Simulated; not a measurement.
# Optical absorption of CsSnBr₃ by PBEsol and PBE

CsSnBr₃, cubic, space group Pm3̄m (No. 221), a = 5.839 Å. The same cell was run with PBEsol and PBE on 4 × 4 × 4 k-points, for independent particles. The plot shows ε₂.

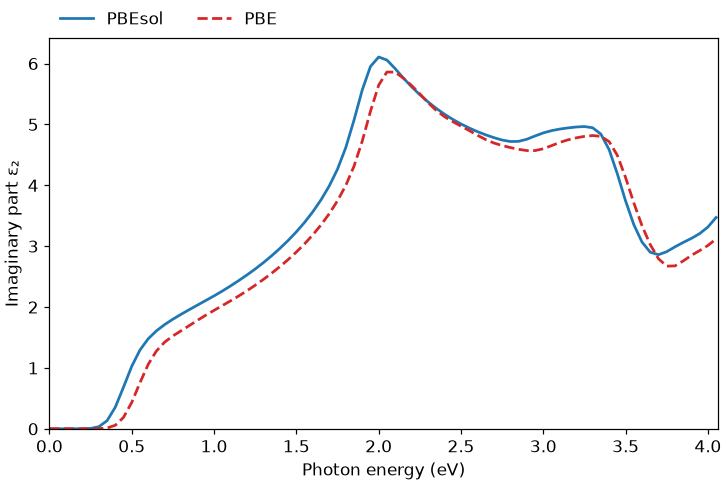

| functional | smallest vertical gap (eV) | ε∞ | one peak of ε₂ (eV) |
| --- | --- | --- | --- |
| PBEsol | 0.42 | 7.77 | 2.0 |
| PBE | 0.50 | 7.30 | 2.1 |

PBE opens the widest vertical gap, 0.50 eV, 0.08 eV more than PBEsol, and has the lowest ε∞. Small bumps can be left over from the k-mesh. Excitons are missing, so measured absorption is stronger near its onset. Local fields are left out. All of these functionals as a rule give too small a gap. Spin–orbit coupling, sizeable for Sn, isn't included.

Values given without a source come from calculations.

Wall times of the underlying runs (SCF and optical response, CsSnBr3, 5 atoms, k-mesh 4×4×4, cutoff 420 eV, dense mesh 4×4×4), all on 2 threads of Arm Neoverse V2, shared host:

| level | wall time |
| --- | --- |
| PBE | 34 s |
| PBEsol | 58 s |
